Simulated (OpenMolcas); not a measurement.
# Os⁴⁺ among point charges: CASSCF and CASPT2 levels and susceptibility

How does a field of 6 point charges split the states of Os⁴⁺, and what χT follows?

Program: OpenMolcas 26.06. Level of theory: state-averaged CASSCF and CASPT2, spin-orbit coupling by RASSI with atomic mean-field integrals. These are calculated values, not measurements, unless marked.

## Step 1: Starting point

| Quantity | Value |
| --- | --- |
| Species | Os⁴⁺ (osmium, Z = 76, 72 electrons) |
| Basis | ANO-RCC-VTZP [8s7p5d3f2g1h], 104 functions |
| Scalar Hamiltonian | DKH2, point nucleus |
| Inactive shells | 1s 2s 2p 3s 3p 3d 4s 4p 4d 4f 5s 5p |
| Active space | 4 electrons in 5 orbitals (5d) |
| Some configurations of this space | 5d4 |
| Orbitals | optimised for each spin and parity, averaged over all roots |

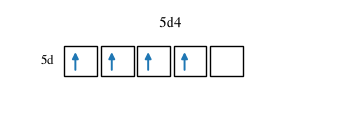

The shells outside the core, filled by Hund's rule for the drawing.

The ion sits among 6 point charges of -1.7 e arranged as a tetragonal octahedron (D4h), 1.85 Å from the ion, with the axial distance 1.869 Å.

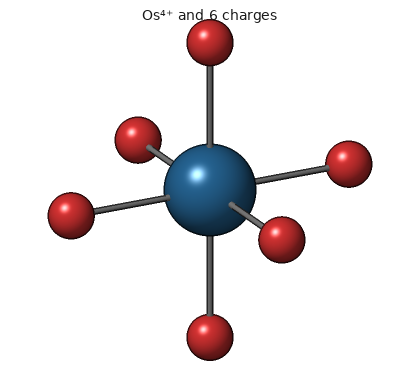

The ion and the point charges (red).

The work runs as a chain of OpenMolcas steps in one folder; each step below is one input file. Labels, J, g values, rates, χT and fits are worked out afterwards by a script from the matrices that RASSI stores. The input lists half of the charges; inversion (Group=XYZ) makes the rest.

## Step 2: Basis and integrals

Contents of a.inp:

```
&GATEWAY
Coord
1

Os 0.0 0.0 0.0
Basis=ANO-RCC-VTZP
Group=XYZ
NoMove
AngMom=0.0 0.0 0.0
AMFI
XField
3 Angstrom 0
1.850000 0.000000 0.000000 -1.700000
0.000000 1.850000 0.000000 -1.700000
0.000000 0.000000 1.868500 -1.700000
&SEWARD
```

Started as:

```bash
$ OMP_NUM_THREADS=1 MOLCAS_MEM=1689 MOLCAS_PROJECT=a pymolcas a.inp > a.log
```

The program printed:

```text
Basis set label: OS.ANO-RCC...8S7P5D3F2G1H.

      Electronic valence basis set:
      ------------------
      Associated Effective Charge  76.000000 au
      Associated Actual Charge     76.000000 au
      Nuclear Model: Point charge

      Shell  nPrim  nBasis  Cartesian Spherical Contaminant
         s      24       8        X
         p      21       7        X
         d      15       5                 X
         f      11       3                 X
         g       4       2                 X
         h       2       1                 X
                  Relativistic Douglas-Kroll-Hess integrals:
                    - DKH order of Hamiltonian: 2
                    - DKH order of Properties : 0
                  Atomic mean-field integrals
```

## Step 3: Reference wave functions, quintets of even parity, 5 roots

Contents of a.inp:

```
&RASSCF
FileOrb=start.orb
Symmetry=1
Spin=5
nActEl=4 0 0
Inactive=15 19
Ras2=5 0
CIRoot=5 5 1
SDav=5
CIMx=300
Iter=120 100
PrWF=0.3
OrbListing=Nothing
MaxOrb=0
>>> COPY $Project.JobIph JOB001
```

Started as:

```bash
$ OMP_NUM_THREADS=1 MOLCAS_MEM=1689 MOLCAS_PROJECT=a pymolcas a.inp > a.log
```

start.orb holds the contracted functions of the basis, ordered by shell, or the orbitals of the step before.

The program printed, shortened:

```text
[...]
      Number of active orbitals                  5
[...]
      Spin quantum number                      2.0
[...]
      Active orbitals                            5   0
[...]
      Number of CSFs                             5
      Number of root(s) required                 5
[...]
      Convergence after 11 iterations
[...]
      Natural orbitals and occupation numbers for root  1
      sym 1:   1.000000   1.000000   1.000000   1.000000  -0.000000
      Natural orbitals and occupation numbers for root  2
      sym 1:   1.000000   1.000000  -0.000000   1.000000   1.000000
      Natural orbitals and occupation numbers for root  3
      sym 1:   0.000000   1.000000   1.000000   1.000000   1.000000
::    RASSCF root number  1 Total energy: -17245.98065514
::    RASSCF root number  2 Total energy: -17245.97684344
::    RASSCF root number  3 Total energy: -17245.91968218
::    RASSCF root number  4 Total energy: -17245.91798313
::    RASSCF root number  5 Total energy: -17245.91798313
```

## Step 4: CASSCF: triplets of even parity, 45 roots

Contents of a.inp:

```
&RASSCF
FileOrb=start.orb
Symmetry=1
Spin=3
nActEl=4 0 0
Inactive=15 19
Ras2=5 0
CIRoot=45 45 1
SDav=45
CIMx=300
Iter=120 100
PrWF=0.3
OrbListing=Nothing
MaxOrb=0
>>> COPY $Project.JobIph JOB002
```

Started as:

```bash
$ OMP_NUM_THREADS=1 MOLCAS_MEM=1689 MOLCAS_PROJECT=a pymolcas a.inp > a.log
```

The program printed, shortened:

```text
[...]
      Number of active orbitals                  5
[...]
      Spin quantum number                      1.0
[...]
      Active orbitals                            5   0
[...]
      Number of CSFs                            45
      Number of root(s) required                45
[...]
      Convergence after  8 iterations
[...]
      Natural orbitals and occupation numbers for root  1
      sym 1:   0.019654   0.988479   1.010117   1.936865   0.044885
      Natural orbitals and occupation numbers for root  2
      sym 1:   0.019654   1.936865   1.010117   0.988479   0.044885
      Natural orbitals and occupation numbers for root  3
      sym 1:   0.060849   0.999999   1.919809   0.999999   0.019343
::    RASSCF root number  1 Total energy: -17245.94452552
::    RASSCF root number  2 Total energy: -17245.94452552
::    RASSCF root number  3 Total energy: -17245.94302796
[...]
::    RASSCF root number 27 Total energy: -17245.81554004
::    RASSCF root number 28 Total energy: -17245.81161986
::    RASSCF root number 29 Total energy: -17245.81000539
::    RASSCF root number 30 Total energy: -17245.80599710
```

## Step 5: CASSCF: singlets of even parity, 50 roots

Contents of a.inp:

```
&RASSCF
FileOrb=start.orb
Symmetry=1
Spin=1
nActEl=4 0 0
Inactive=15 19
Ras2=5 0
CIRoot=50 50 1
SDav=50
CIMx=300
Iter=120 100
PrWF=0.3
OrbListing=Nothing
MaxOrb=0
>>> COPY $Project.JobIph JOB003
```

The program printed, shortened:

```text
[...]
      Number of active orbitals                  5
[...]
      Spin quantum number                      0.0
[...]
      Active orbitals                            5   0
[...]
      Number of CSFs                            50
      Number of root(s) required                50
[...]
      Convergence after  8 iterations
[...]
      Natural orbitals and occupation numbers for root  1
      sym 1:   0.078122   1.017653   1.894952   0.979328   0.029944
      Natural orbitals and occupation numbers for root  2
      sym 1:   0.029944   1.894952   0.979328   1.017653   0.078122
      Natural orbitals and occupation numbers for root  3
      sym 1:   0.041136   1.868702   0.998251   0.998251   0.093660
::    RASSCF root number  1 Total energy: -17245.90101261
::    RASSCF root number  2 Total energy: -17245.90101261
::    RASSCF root number  3 Total energy: -17245.89957722
[...]
::    RASSCF root number 27 Total energy: -17245.77424653
::    RASSCF root number 28 Total energy: -17245.76832644
::    RASSCF root number 29 Total energy: -17245.74872008
::    RASSCF root number 30 Total energy: -17245.74872008
```

(Part 1 of 2 ends here.)

Timing: of two timed runs behind this, the shorter needed 39 s of wall time and the longer 42 s, on one thread (processor not recorded).
